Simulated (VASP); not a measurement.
# PdGe: density of states

PdGe, orthorhombic, space group Pnma (No. 62); a = 5.776 Å, b = 3.512 Å and c = 6.232 Å. Computed with PBEsol in VASP (a plane-wave cutoff of 450 eV and 8 × 13 × 8 k-points). The cell was relaxed with PBEsol. Zero is the Fermi level.

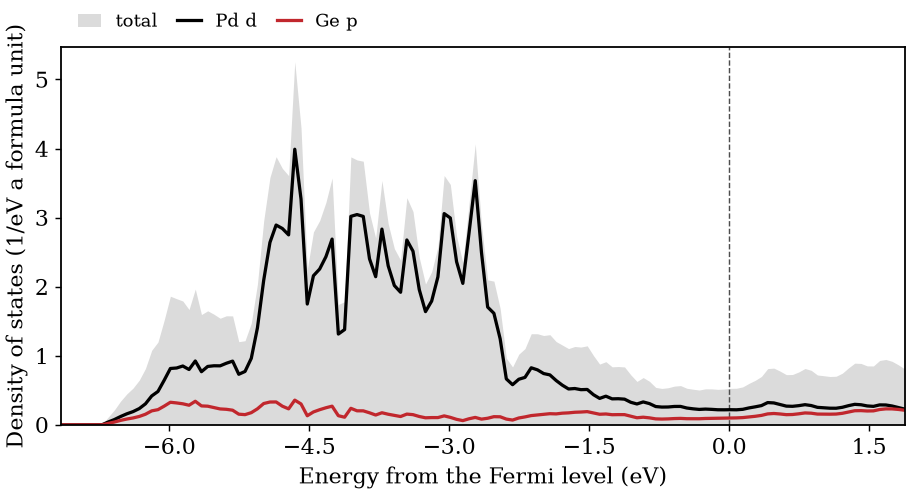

At the Fermi level there are 0.53 states per eV and formula unit. The filled states reach without a break from zero down to about −6.7 eV and hold 12 electrons a formula unit; taken together they are mostly Pd d (about 70 %). The run's other 12 electrons a formula unit lie deeper. Shares are parts of the total, and like the curves by orbital they count only what lies inside spheres round the atoms. Spin–orbit coupling isn't included.

Cost of the run (VASP, SCF and DOS, PBEsol, GePd, 8 atoms, k-mesh 8×13×8, cutoff 450 eV): 7.7 min of wall time on 2 MPI ranks of Intel Xeon Platinum 8259CL at 2.50GHz (Skylake/Cascade Lake), shared host.
